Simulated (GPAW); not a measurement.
Two runs on Mg2Ge (Fm-3m).

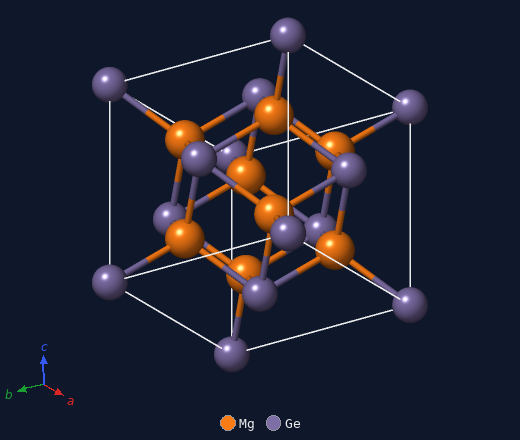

The structure (magnesium orange, germanium purple). Some periodic images of atoms are drawn too.

The database entry behind the starting cell differs from later determinations by our own check (0.1 to 0.3 % short, probably kX units), so it need not match the best structure at ambient conditions.

The structure is cubic, space group Fm-3m (No. 225). The conventional cell has a = 6.378 Å, b = 6.378 Å, c = 6.378 Å, α = 90.00°, β = 90.00°, γ = 90.00°. Nearest to Mg lie 4 Ge at 2.76 Å. Nearest to Ge lie 8 Mg at 2.76 Å. Farther neighbours are not listed.

```xyz
3
Lattice="0.0000 3.1890 3.1890 3.1890 0.0000 3.1890 3.1890 3.1890 0.0000" Properties=species:S:1:pos:R:3 pbc="T T T"
Mg    1.5945    1.5945    1.5945
Mg    4.7835    4.7835    4.7835
Ge    0.0000    0.0000    0.0000
```

The cell and positions come from the Crystallography Open Database and are kept as given unless a step says otherwise.

The first (GPAW, G0W0 on LDA, PAW, 4×4×4 mesh, 270 bands, screening to 150 eV, Godby-Needs plasmon pole) moved the gap on the mesh from 0.11 eV to 0.42 eV.

Question: What gap does the second give (GPAW, G0W0 with rALDA vertex on LDA, PAW, 4×4×4 mesh, 125 bands, screening to 90 eV, Godby-Needs plasmon pole)?

0.44 eV, that is +0.02 eV from the first. 

These stock PAW sets were not made for GW; the filled d or f shell of Ge lies in the frozen core, which bears on start and correction.

In the G0W0 with rALDA vertex run levels were corrected at 2 k points alone, so a gap called «on the mesh» is the least over those, and an edge elsewhere would be missed.

Wall times in the study that this comes from, which may hold more runs than are used here (GPAW, LDA, Mg2Ge, 3 atoms, k-mesh 4×4×4, cutoff 450 eV), all on 4 MPI ranks of Intel Xeon Platinum 8259CL at 2.50GHz (Skylake/Cascade Lake), shared host:

| run | bands | screening cutoff | frequencies | wall time |
| --- | --- | --- | --- | --- |
| states at fixed density | 280 | – | – | 11 s |
| GW | 270 | 150 eV | plasmon pole | 18 min |
| GW | 125 | 90 eV | plasmon pole | 2.9 min |

Each time is that of one step. Some steps read the files of earlier runs, which need not all be listed here.

[Paths, hosts, dates, memory and timing lines, banners, echoed tables and standing remarks are left out of the program output.]

[Logs are printed without paths, hosts, clocks, repeated set-up lines and the standing remarks that a program may print on its own settings, such as how far it seeks lower states.]

[Runs of the session that timed out or met a known fault of the program may be left out.]

[Hosts, paths, dates, database ids (printed as entryN), source tags and the programs' standing remarks are cut or masked in the printed files.]
